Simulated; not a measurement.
# Relaxation around Hf on the Ga site in GaP

Hf on the Ga site in GaP, a crystal with space group F4̄3m: charge state −1, in a supercell of 54 atoms whose total spin moment was set to 2 μB. The atoms were relaxed with r²SCAN.

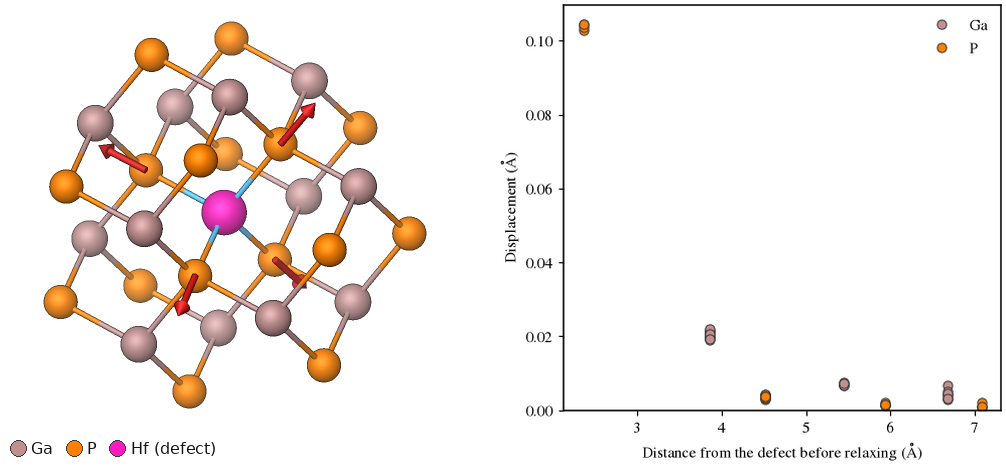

Left: the surroundings of the defect before relaxing, with arrows 14 times as long as the displacements. Right: how far each other atom moves.

The nearest neighbours of the Hf atom are four P. Their distance from it grows from 2.36 to 2.46 Å on average. The largest displacement of another atom is 0.10 Å; beyond 5.8 Å, half the shortest distance between a defect and its periodic image, no atom moves by more than 0.01 Å.

The run (relaxation of atoms, r2SCAN, spin-polarised, HfGa26P27, 54 atoms, charge -1, k-mesh 2×2×2, cutoff 500 eV) took 16 min on 8 threads of Arm Neoverse V1, shared host.
